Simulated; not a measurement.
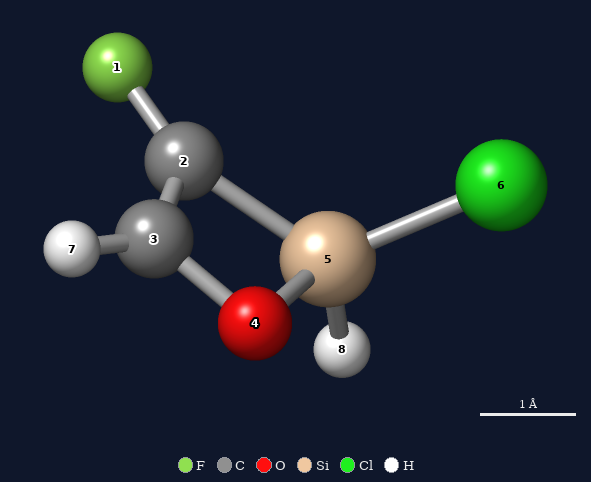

**Figure 1.** The input geometry (ball-and-stick view, seen at a tilt; atoms are numbered from 1 in the order of the input).

# Single-point calculation, with input and output: C2H2ClFOSi

The run: single-point calculation of C2H2ClFOSi, SMILES FC1=CO[SiH]1Cl. Method and program: RKS PBE0-D4/def2-TZVPP.

The geometry comes from this level: PBE0-D4/def2-TZVP.

## Input file
```yaml
crystal:
  periodic: [false, false, false]
  atoms:
    - {symbol: F, position_ang: [0.664230, -1.331285, 1.767017]}
    - {symbol: C, position_ang: [0.385264, -0.571886, 0.720550]}
    - {symbol: C, position_ang: [1.153329, -0.246490, -0.326085]}
    - {symbol: O, position_ang: [0.398460, 0.562966, -1.179957]}
    - {symbol: Si, position_ang: [-0.942342, 0.337851, -0.169099]}
    - {symbol: Cl, position_ang: [-1.691500, 2.066601, 0.580210]}
    - {symbol: H, position_ang: [2.168202, -0.485664, -0.622721]}
    - {symbol: H, position_ang: [-2.043544, -0.389291, -0.825616]}
basis:
  gaussian: {orbitals: def2-TZVPP}
hamiltonian: {xc: pbe0, dispersion: d4}
output: {orbitals: {seedname: orbitals}}
```

Hardware: 4 threads of AMD EPYC, 23 GiB of memory available, shared host.

Launch command:
```bash
dft run in.yaml --threads 4 --pin off --events-out ev --progress --plain --max-ram 10444MiB
```

## Output
```
Functional definition: PBE0
  name "PBE0"
  cite "Adamo & Barone, J. Chem. Phys. 110, 6158 (1999) doi:10.1063/1.478522"
  cite "Perdew, Burke & Ernzerhof, Phys. Rev. Lett. 77, 3865 (1996) doi:10.1103/PhysRevLett.77.3865"
  parent pbe
  parameter a = 0.25
  parameter kappa = 0.804
  parameter beta = 0.06672455060314922
  exchange = (1 - a)*pbe_x(kappa = kappa, mu = beta*pi^2/3) + a*exact_x
  correlation = pbe_c(beta = beta)
1401 factors; their error is unknown
mean field evaluation 1: about -27255.2794 eV, gradient 5.0e1 eV
mean field evaluation 2: about -27250.2425 eV, gradient 7.1e1 eV
mean field evaluation 4: about -27260.0054 eV, gradient 4.5e0 eV
mean field evaluation 8: about -27260.0474 eV, gradient 1.2e-1 eV
mean field evaluation 16: about -27260.1141 eV, gradient 7.1e-5 eV
mean field -27260.11410258 eV, -1001.7907157007 hartree, gradient 8.8e-5 eV, S^2 0.000000; 0 other end points of the search recorded, 0 dependent functions left out
reference -27260.11413091 eV, -1001.7907167421 hartree; 31, 31 occupied and 205, 205 virtual orbitals, 1401 factors
Total energy: -27260.29432684 eV, -1001.7973388201 hartree
```

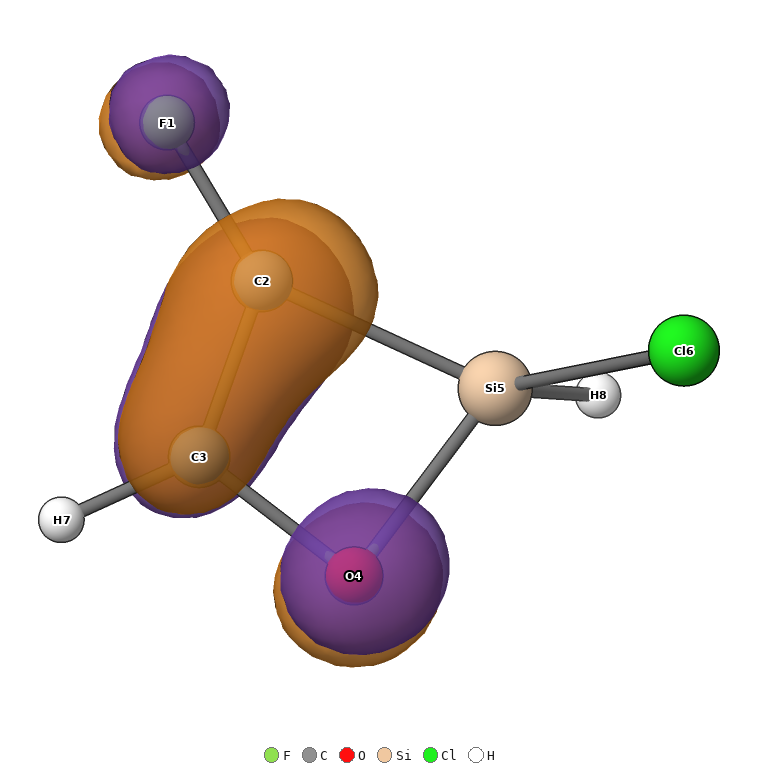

**Figure 2.** The HOMO at ±0.2 Å⁻³ᐟ² (orange and purple are the two phases), seen face on. Its weight (Hirshfeld) is mainly on C2 (30 %), O4 (25 %), C3 (20 %) and F1 (10 %). Its energy is −7.12 eV.

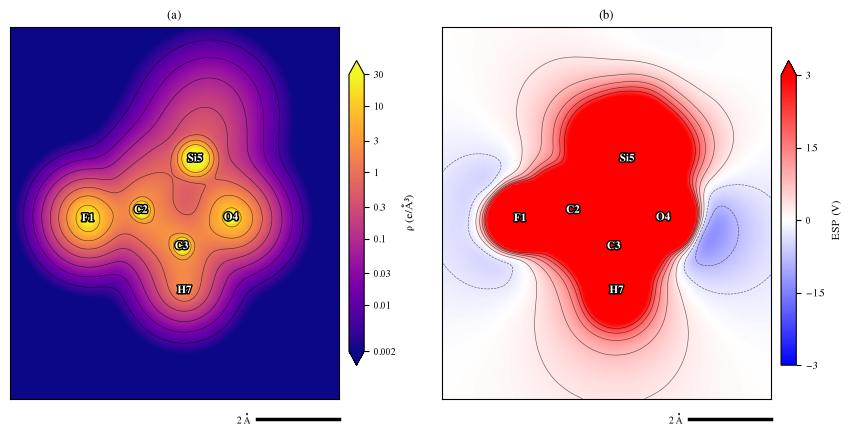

**Figure 3.** (a) electron density; (b) molecular electrostatic potential on the plane of atoms F1, C2 and C3. Atoms in the plane: F, C, O, Si and H. C–O (1.40 Å): ρ at the midpoint is about 2.1 e/Å³, with its minimum of 1.9 e/Å³ about 0.5 Å from C. C–Si (1.84 Å): ρ is about 0.94 e/Å³ halfway.

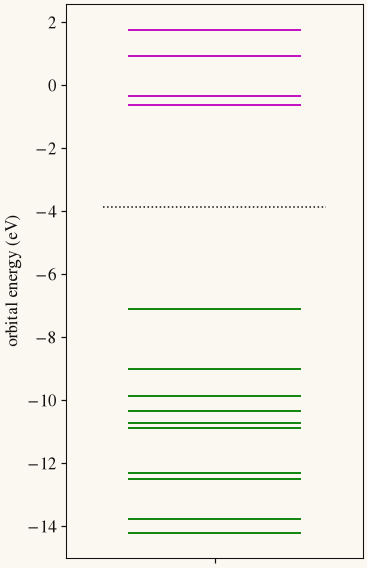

**Figure 4.** Orbital energies near the frontier; the dotted line parts filled from empty levels, and levels within 0.02 eV of each other stand side by side. Highest filled −7.12 eV, lowest empty −0.62 eV, 6.50 eV apart.

## Results in brief

- outcome: converged
- total energy: −27260.2943 eV
- mean-field energy: −27260.1141 eV
- dispersion energy: −0.1802 eV
- SCF solution under orbital rotations: stable
- HOMO: −7.12 eV
- LUMO: −0.62 eV
- wall time: 3.1 s (CPU time 10 s)
- peak memory: 0.63 GiB
